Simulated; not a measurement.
**BGeP (triplet): correlated methods under varied settings**

Aim: run BGeP (triplet) at one geometry under a spread of methods and options, and see what each costs and gives.

Program: an electronic-structure code, Gaussian basis. Level of theory: the settings change from run to run. These are calculated values, not measurements.

32 further runs of the same task are left out: 3 for a known fault of the program, 12 that didn't finish, 17 set aside as unsound or not needed.

## (1) What is computed

The geometry is a PBE0/def2-TZVP stationary point (not a proven minimum). No spin-orbit coupling is included. The filled d shell of Ge may be among the frozen orbitals whatever the setting's name suggests; the logs give the count.

3 atoms, charge 0, spin multiplicity 3.

Atoms are counted from 1 here; the program's logs count them from 0.

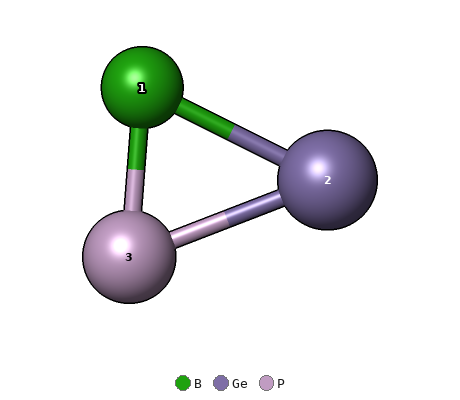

The geometry (boron green, germanium purple, phosphorus pink); atoms are numbered from 1 in the order of the file.

As a file:

```
atom   x (Å)    y (Å)    z (Å)
  B1  0.0000  -1.3568  -0.9052
 Ge2  0.0000   0.0559   0.7577
  P3  0.0000   0.3424  -1.4611
```

## (2) HF/cc-pVDZ

The input, in.yaml:

```yaml
crystal:
  periodic: [false, false, false]
  atoms:
    - {symbol: B, position_ang: [0.000000, -1.356815, -0.905184]}
    - {symbol: Ge, position_ang: [0.000000, 0.055950, 0.757740]}
    - {symbol: P, position_ang: [0.000000, 0.342363, -1.461116]}
basis:
  gaussian: {orbitals: cc-pVDZ}
magnetization: {spin_polarized: true, initial_magnetization: 2}
hamiltonian: {xc: hf}
accuracy: high
output: {orbitals: {seedname: orbitals}}
```

On the command line:

```sh
$ dft run in.yaml --threads 1 --pin off --events-out ev --progress --plain --max-ram 2393MiB
```

Log:

```text
Functional definition: HF
  name "HF"
  cite "Fock, Z. Phys. 61, 126 (1930) doi:10.1007/BF01340294"
  parent pbe
  exchange = exact_x
  correlation = 0
1244 factors; integrals over basis functions are off by at most 4.4e-9 eV
mean field evaluation 1: about -66412.3152 eV, gradient 8.2e0 eV
mean field evaluation 2: about -66412.6302 eV, gradient 8.3e0 eV
mean field evaluation 4: about -66413.7321 eV, gradient 2.6e0 eV
mean field evaluation 8: about -66414.0067 eV, gradient 5.4e-1 eV
mean field evaluation 16: about -66414.0383 eV, gradient 1.8e-7 eV
mean field evaluation 32: about -66414.0354 eV, gradient 1.5e-1 eV
mean field evaluation 64: about -66413.6445 eV, gradient 1.7e0 eV
mean field evaluation 96: about -66411.6394 eV, gradient 7.8e0 eV
mean field -66414.03834753 eV, -2440.6708922198 hartree, gradient 2.1e-8 eV, S^2 2.092265; 0 other end points of the search recorded, 0 dependent functions left out
reference -66414.03834753 eV, -2440.6708922198 hartree; 27, 25 occupied and 32, 34 virtual orbitals, 1244 factors
Total energy: -66414.03834753 eV, -2440.6708922198 hartree
```

It took 3.6 s on 1 thread of Arm Neoverse V2, shared host.

From the report: ⟨S²⟩ of the determinant 2.092 (pure triplet: 2.00).

## (3) BCCD on ROHF/cc-pVDZ

in.yaml, as its differences from that of step 2:

```diff
@@ -8,5 +8,3 @@
   gaussian: {orbitals: cc-pVDZ}
-magnetization: {spin_polarized: true, initial_magnetization: 2}
-hamiltonian: {xc: hf}
-accuracy: high
-output: {orbitals: {seedname: orbitals}}
+magnetization: {spin_polarized: false, initial_magnetization: 2}
+correlation: {method: bccd, electrons: outside_noble_gas}
```

The command is unchanged.

Log (excerpt; [...] marks lines left out):

```text
Functional definition: HF
  name "HF"
  cite "Fock, Z. Phys. 61, 126 (1930) doi:10.1007/BF01340294"
  parent pbe
[...]
654 factors; integrals over basis functions are off by at most 7.8e-4 eV
[...]
mean field -66413.83130466 eV, -2440.6632835345 hartree, gradient 2.8e-6 eV, S^2 2.000000; 9 other end points of the search recorded, 0 dependent functions left out
[...]
determinant -66413.83130466 eV, -2440.6632835345 hartree, with singles and doubles -66421.16765929 eV, -2440.9328895944 hartree
determinant -66412.23275085 eV, -2440.6045377655 hartree, with singles and doubles -66419.24405756 eV, -2440.8621985347 hartree
determinant -66411.77888677 eV, -2440.5878585683 hartree, with singles and doubles -66419.36002960 eV, -2440.8664604284 hartree
determinant -66411.01089751 eV, -2440.5596354835 hartree, with singles and doubles -66418.19593277 eV, -2440.8236806592 hartree
20 core orbitals not correlated: weight in the atoms' cores, before any rotation towards them, 1.000 or more for the frozen orbitals, at most 0.000 for the correlated occupied ones
reference -66413.83130466 eV, -2440.6632835345 hartree; 7, 5 occupied and 32, 34 virtual orbitals, 654 factors
second order -6.58551061 eV of doubles, -0.09438933 eV of singles
cycle   1  -7.31482342 eV  change    2.2e-2 eV  update   1.9e-2
[...]
cycle  12  -7.31798839 eV  change    5.8e-6 eV  update   1.3e-5
Total energy: -66421.14929304 eV, -2440.9322146474 hartree
```

Run time: 16 s. Hardware: 1 thread of Arm Neoverse V2, shared host.

From the report: correlation -7.3180 eV; largest double amplitude 0.07.

## (4) BCCD(T) on UHF/cc-pVDZ

in.yaml, as its differences from that of step 3:

```diff
@@ -8,3 +8,3 @@
   gaussian: {orbitals: cc-pVDZ}
-magnetization: {spin_polarized: false, initial_magnetization: 2}
-correlation: {method: bccd, electrons: outside_noble_gas}
+magnetization: {spin_polarized: true, initial_magnetization: 2}
+correlation: {method: bccd_t, electrons: valence}
```

Launched as before.

Log (excerpt; [...] marks lines left out):

```text
Functional definition: HF
  name "HF"
  cite "Fock, Z. Phys. 61, 126 (1930) doi:10.1007/BF01340294"
  parent pbe
[...]
654 factors; integrals over basis functions are off by at most 7.8e-4 eV
[...]
mean field -66414.03823493 eV, -2440.6708880818 hartree, gradient 3.5e-6 eV, S^2 2.092265; 11 other end points of the search recorded, 0 dependent functions left out
determinant -66414.03823493 eV, -2440.6708880818 hartree, with singles and doubles -66421.65503766 eV, -2440.9508004192 hartree
determinant -66412.48921235 eV, -2440.6139625518 hartree, with singles and doubles -66420.11688615 eV, -2440.8942743939 hartree
determinant -66412.36721906 eV, -2440.6094793810 hartree, with singles and doubles -66419.73598960 eV, -2440.8802767037 hartree
determinant -66412.31061613 eV, -2440.6073992620 hartree, with singles and doubles -66419.75036918 eV, -2440.8808051436 hartree
determinant -66411.63580201 eV, -2440.5826003002 hartree, with singles and doubles -66419.05438875 eV, -2440.8552283347 hartree
determinant -66411.49598600 eV, -2440.5774621566 hartree, with singles and doubles -66418.54593135 eV, -2440.8365428697 hartree
determinant -66411.41517077 eV, -2440.5744922519 hartree, with singles and doubles -66418.56491019 eV, -2440.8372403294 hartree
15 core orbitals not correlated: weight in the atoms' cores, before any rotation towards them, 1.000 or more for the frozen orbitals, at most 0.000 for the correlated occupied ones
reference -66414.03823493 eV, -2440.6708880818 hartree; 12, 10 occupied and 32, 34 virtual orbitals, 654 factors
second order -6.87295434 eV of doubles, -0.00000000 eV of singles
cycle   1  -7.58391312 eV  change    3.3e-2 eV  update   1.8e-2
[...]
cycle  12  -7.58957721 eV  change    1.1e-5 eV  update   1.6e-5
perturbative correction -0.51522697 eV, -0.0189342417 hartree
Total energy: -66422.14303911 eV, -2440.9687341417 hartree
```

Run time: 15 s. Hardware: 1 thread of Arm Neoverse V2, shared host.

From the report: ⟨S²⟩ of the determinant 2.092 (pure triplet: 2.00); correlation -8.1048 eV; largest double amplitude 0.07.

## (5) BCCD/cc-pVDZ

in.yaml, as its differences from that of step 4:

```diff
@@ -8,3 +8,5 @@
   gaussian: {orbitals: cc-pVDZ}
-magnetization: {spin_polarized: true, initial_magnetization: 2}
-correlation: {method: bccd_t, electrons: valence}
+magnetization: {spin_polarized: false, initial_magnetization: 2}
+hamiltonian: {xc: {name: r2SCAN}, pseudopotentials: {relativity: none}}
+correlation: {method: bccd, electrons: outside_noble_gas}
+scf: {lower_state_search: full}
```

Same command.

Log (excerpt; [...] marks lines left out):

```text
Functional definition: r2SCAN
  name "r2SCAN"
  cite "Furness, Kaplan, Ning, Perdew & Sun, J. Phys. Chem. Lett. 11, 8208 (2020) doi:10.1021/acs.jpclett.0c02405"
  cite "Furness, Kaplan, Ning, Perdew & Sun, J. Phys. Chem. Lett. 11, 9248 (2020) doi:10.1021/acs.jpclett.0c03077"
  parent r2scan
[...]
654 factors; integrals over basis functions are off by at most 7.8e-4 eV
[...]
mean field -66477.99125195 eV, -2443.0211181082 hartree, gradient 7.5e-7 eV, S^2 2.000000; 6 other end points of the search recorded, 0 dependent functions left out
[...]
20 core orbitals not correlated: weight in the atoms' cores, before any rotation towards them, 0.999 or more for the frozen orbitals, at most 0.000 for the correlated occupied ones
reference -66413.23100067 eV, -2440.6412227697 hartree; 7, 5 occupied and 32, 34 virtual orbitals, 654 factors
second order -7.06087194 eV of doubles, -0.34901632 eV of singles
cycle   1  -7.30326232 eV  change    1.0e-1 eV  update   1.1e-1
[...]
cycle  15  -7.65719696 eV  change    9.9e-6 eV  update   8.6e-6
Total energy: -66420.88819763 eV, -2440.9226195679 hartree
```

Run time: 25 s. Hardware: 1 thread of Arm Neoverse V2, shared host.

From the report: correlation -7.6572 eV; largest double amplitude 0.07.

## (6) CCSD on ROHF/cc-pVDZ

in.yaml, as its differences from that of step 5:

```diff
@@ -9,4 +9,4 @@
 magnetization: {spin_polarized: false, initial_magnetization: 2}
-hamiltonian: {xc: {name: r2SCAN}, pseudopotentials: {relativity: none}}
-correlation: {method: bccd, electrons: outside_noble_gas}
+correlation: {method: ccsd, electrons: outside_noble_gas}
+accuracy: high
 scf: {lower_state_search: full}
```

Same command.

Log (excerpt; [...] marks lines left out):

```text
Functional definition: HF
  name "HF"
  cite "Fock, Z. Phys. 61, 126 (1930) doi:10.1007/BF01340294"
  parent pbe
[...]
1244 factors; integrals over basis functions are off by at most 4.4e-9 eV
[...]
mean field -66413.83141686 eV, -2440.6632876578 hartree, gradient 2.3e-8 eV, S^2 2.000000; 14 other end points of the search recorded, 0 dependent functions left out
[...]
determinant -66413.83141686 eV, -2440.6632876578 hartree, with singles and doubles -66421.16777214 eV, -2440.9328937415 hartree
determinant -66412.23286210 eV, -2440.6045418539 hartree, with singles and doubles -66419.24417715 eV, -2440.8622029295 hartree
determinant -66411.77900859 eV, -2440.5878630449 hartree, with singles and doubles -66419.36015293 eV, -2440.8664649608 hartree
determinant -66411.01102203 eV, -2440.5596400594 hartree, with singles and doubles -66418.19606296 eV, -2440.8236854435 hartree
20 core orbitals not correlated: weight in the atoms' cores, before any rotation towards them, 1.000 or more for the frozen orbitals, at most 0.000 for the correlated occupied ones
reference -66413.83141686 eV, -2440.6632876578 hartree; 7, 5 occupied and 32, 34 virtual orbitals, 1244 factors
second order -6.58552632 eV of doubles, -0.09438940 eV of singles
cycle   1  -7.33641333 eV  change   -5.8e-5 eV  update   2.2e-3
[...]
cycle  23  -7.33774737 eV  change  -2.8e-10 eV  update  8.6e-10
Total energy: -66421.16916423 eV, -2440.9329449001 hartree
```

It took 33 s on 1 thread of Arm Neoverse V2, shared host.

From the report: correlation -7.3377 eV; T1 0.034; largest double amplitude 0.07.

## (7) The runs in one table

Where basis and cores are those of an earlier UCCSDT(Q)/cc-pVDZ run (-66421.7068 eV), and the state is the same kind, the miss against it is given.

```
                            level         correlated  functions  energy (eV)  from UCCSDT(Q) (meV)   time
                       HF/cc-pVDZ                            59  -66414.0383                7668.4  3.6 s
             BCCD on ROHF/cc-pVDZ  outside noble gas         59  -66421.1493                 557.5   16 s
           BCCD(T) on UHF/cc-pVDZ            valence         59  -66422.1430                         15 s
BCCD/cc-pVDZ (on r2SCAN orbitals)  outside noble gas         59  -66420.8882                         25 s
             CCSD on ROHF/cc-pVDZ  outside noble gas         59  -66421.1692                 537.6   33 s
```

## (8) Summary of results

| quantity | value |
| --- | --- |
| runs | 5 |
| quickest | HF/cc-pVDZ, 3.6 s |
| slowest | CCSD on ROHF/cc-pVDZ, 33 s |

In words: Total energies in different bases, with other cores or another treatment of relativity can't be set against each other. CCSD on ROHF/cc-pVDZ took 9 times as long as HF/cc-pVDZ; the jobs differ in more than the method. Among the correlated runs with a miss given, it spans +538 to +557 meV. Hartree-Fock, CASSCF and CASCI lack dynamic correlation by design.
